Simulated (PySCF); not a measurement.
**CS (carbon monosulfide): BHLYP/cc-pVTZ**

What is the vertical ionisation energy of CS (carbon monosulfide) at BHLYP/cc-pVTZ? 

The calculation is run with PySCF 2.14.0.

5 further runs of the same task are left out: 5 set aside as unsound or not needed.

**What was measured.**

NIST CCCBDB quotes, for the gas: dipole moment 1.98 D.

The runs below are set against these values where they give the same quantity.

**1. The molecule**

CS: 2 atoms, total charge 0, spin state singlet. As SMILES, `[C-]#[S+]`. The bond length is the measured one.

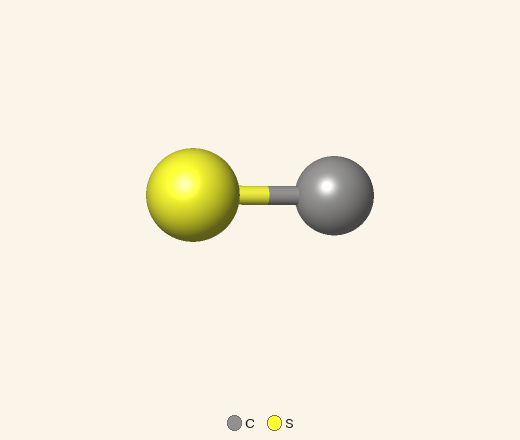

The structure, seen from a chosen angle (carbon grey, sulfur yellow).

**2. The energy at BHLYP/cc-pVTZ**

Input file input.py:

```python
from pyscf import gto, dft

mol = gto.M(
    atom='''
C        0.000000       0.000000       0.000000
S        0.000000       0.000000       1.534941
''',
    spin=0,
    verbose=4,
    basis='cc-pvtz',
    max_memory=1860,
    charge=0,
)

myscf = dft.RKS(mol)
myscf.xc = 'bhandhlyp'
myscf.grids.level = 5
myscf.conv_tol = 1e-10
myscf.kernel()
if not myscf.converged:
    myscf = myscf.newton().run(myscf.mo_coeff, myscf.mo_occ)

e_tot = myscf.e_tot
print('Final energy', e_tot)
```

The run is started by

```bash
$ OMP_NUM_THREADS=1 python input.py
```

The log of the run:

```text
PySCF version 2.14.0

[INPUT] num. atoms = 2
[INPUT] num. electrons = 22
[INPUT] charge = 0
[INPUT] spin (= nelec alpha-beta = 2S) = 0
[INPUT] symmetry False subgroup None
[INPUT] Mole.unit = angstrom
[INPUT] Symbol           X                Y                Z      unit          X                Y                Z       unit  Magmom
[INPUT]  1 C      0.000000000000   0.000000000000   0.000000000000 AA    0.000000000000   0.000000000000   0.000000000000 Bohr   0.0
[INPUT]  2 S      0.000000000000   0.000000000000   1.534941000000 AA    0.000000000000   0.000000000000   2.900618107366 Bohr   0.0

nuclear repulsion = 33.0963940948349
number of shells = 18
number of NR pGTOs = 101
number of NR cGTOs = 64
basis = cc-pvtz
ecp = {}

******** <class 'pyscf.dft.rks.RKS'> ********
method = RKS
initial guess = minao
damping factor = 0
level_shift factor = 0
DIIS = <class 'pyscf.scf.diis.CDIIS'>
diis_start_cycle = 1
diis_space = 8
diis_damp = 0
SCF conv_tol = 1e-10
SCF conv_tol_grad = None
SCF max_cycles = 50
direct_scf = True
direct_scf_tol = 1e-13
XC library pyscf.dft.libxc version 7.0.0
    S. Lehtola, C. Steigemann, M. J.T. Oliveira, and M. A.L. Marques.,  SoftwareX 7, 1–5 (2018)
XC functionals = bhandhlyp
    Defined through Gaussian implementation.
radial grids:
    Treutler-Ahlrichs [JCP 102, 346 (1995); DOI:10.1063/1.469408] (M4) radial grids

becke partition: Becke, JCP 88, 2547 (1988); DOI:10.1063/1.454033
pruning grids: <function nwchem_prune>
grids dens level: 5
symmetrized grids: False
atomic radii adjust function: <function treutler_atomic_radii_adjust>
small_rho_cutoff = 0
Set gradient conv threshold to 1e-05
Initial guess from minao.
tot grids = 86032
init E= -436.300598982186
  HOMO = -0.303540052552809  LUMO = -0.0840918313915932  gap/eV = 5.97149
cycle= 1 E= -436.207125321884  delta_E= 0.0935  |g|= 0.156  |ddm|= 1.35
  HOMO = -0.402827052478487  LUMO = -0.0572849584769076  gap/eV = 9.40268
cycle= 2 E= -436.201481434221  delta_E= 0.00564  |g|= 0.212  |ddm|= 0.23
  HOMO = -0.375984365789396  LUMO = -0.041761655735806  gap/eV = 9.09466
cycle= 3 E= -436.213724383964  delta_E= -0.0122  |g|= 0.0401  |ddm|= 0.147
  HOMO = -0.378496643350028  LUMO = -0.0398020747554783  gap/eV = 9.21635
cycle= 4 E= -436.214205006938  delta_E= -0.000481  |g|= 0.00452  |ddm|= 0.0316
  HOMO = -0.380105071258743  LUMO = -0.0407734204064402  gap/eV = 9.23368
cycle= 5 E= -436.214215613479  delta_E= -1.06e-05  |g|= 0.00122  |ddm|= 0.00764
  HOMO = -0.379983258167912  LUMO = -0.0405938565846194  gap/eV = 9.23526
cycle= 6 E= -436.214216296457  delta_E= -6.83e-07  |g|= 0.000507  |ddm|= 0.00184
  HOMO = -0.380049103791198  LUMO = -0.0406343291596588  gap/eV = 9.23595
cycle= 7 E= -436.214216387089  delta_E= -9.06e-08  |g|= 8.55e-05  |ddm|= 0.000569
  HOMO = -0.380060240413585  LUMO = -0.040635100655228  gap/eV = 9.23623
cycle= 8 E= -436.214216389374  delta_E= -2.29e-09  |g|= 6.06e-06  |ddm|= 0.000103
  HOMO = -0.380060166092713  LUMO = -0.0406353605744601  gap/eV = 9.23622
cycle= 9 E= -436.214216389398  delta_E= -2.4e-11  |g|= 1.44e-06  |ddm|= 8.53e-06
  HOMO = -0.380060260095002  LUMO = -0.0406352836647849  gap/eV = 9.23622
Extra cycle  E= -436.214216389398  delta_E= 3.41e-13  |g|= 2.17e-06  |ddm|= 2.47e-06
converged SCF energy = -436.214216389398
Final energy -436.21421638939756
```

It took 3.9 s on 1 thread of Arm Neoverse V1, shared host; peak memory 0.3 GiB.

**3. The doublet cation, same level**

Input file calc.py:

```python
from pyscf import gto, dft

system = gto.Mole()
system.atom = 'C 0.000000 0.000000 0.000000; S 0.000000 0.000000 1.534941'
system.charge = 1
system.basis = 'cc-pvtz'
system.verbose = 3
system.spin = 1
system.max_memory = 1860
system.build()

calc0 = dft.UKS(system)
calc0.xc = 'bhandhlyp'
calc0.conv_tol = 1e-10
calc0.grids.level = 5
calc0.kernel()
if not calc0.converged:
    calc0 = calc0.newton().run(calc0.mo_coeff, calc0.mo_occ)

energy = calc0.e_tot
print('Final energy', energy)
```

The run is started by

```bash
$ OMP_NUM_THREADS=1 python calc.py
```

The log of the run:

```text
WARN: HOMO -0.303540052552806 >= LUMO -0.303540052552809

converged SCF energy = -435.794469918232  <S^2> = 0.87905725  2S+1 = 2.1251421
Final energy -435.7944699182319
```

Run time: 8.1 s. Hardware: 1 thread of Arm Neoverse V1, shared host; peak memory 0.31 GiB.

**4. Outcome**

At BHLYP/cc-pVTZ:

```
                                          quantity          value
                          singlet CS: total energy  -436.21422 Eh
                         singlet CS: dipole moment         1.78 D
                           singlet CS: HOMO energy      -10.34 eV
                           singlet CS: LUMO energy       -1.11 eV
                         singlet CS: HOMO–LUMO gap        9.24 eV
                      doublet cation: total energy  -435.79447 Eh
doublet cation: HOMO energy (highest over α and β)      -19.30 eV
 doublet cation: LUMO energy (lowest over α and β)      -12.48 eV
                              doublet cation: ⟨S²⟩          0.879
vertical ionisation energy (to the doublet cation)      11.422 eV
```

**Reading.** The vertical ionisation energy comes to 11.42 eV (263 kcal/mol). −ε(HOMO) before ionisation, 10.34 eV, is 1.08 eV below this ionisation energy. At BHLYP/cc-pVTZ: Experiment gives 1.98 D for the dipole moment (NIST CCCBDB), so the computed value is 0.20 D (10 %) too low. ⟨S²⟩ (doublet cation) is 0.88 where a pure doublet has 0.75: the reference is spin-contaminated.
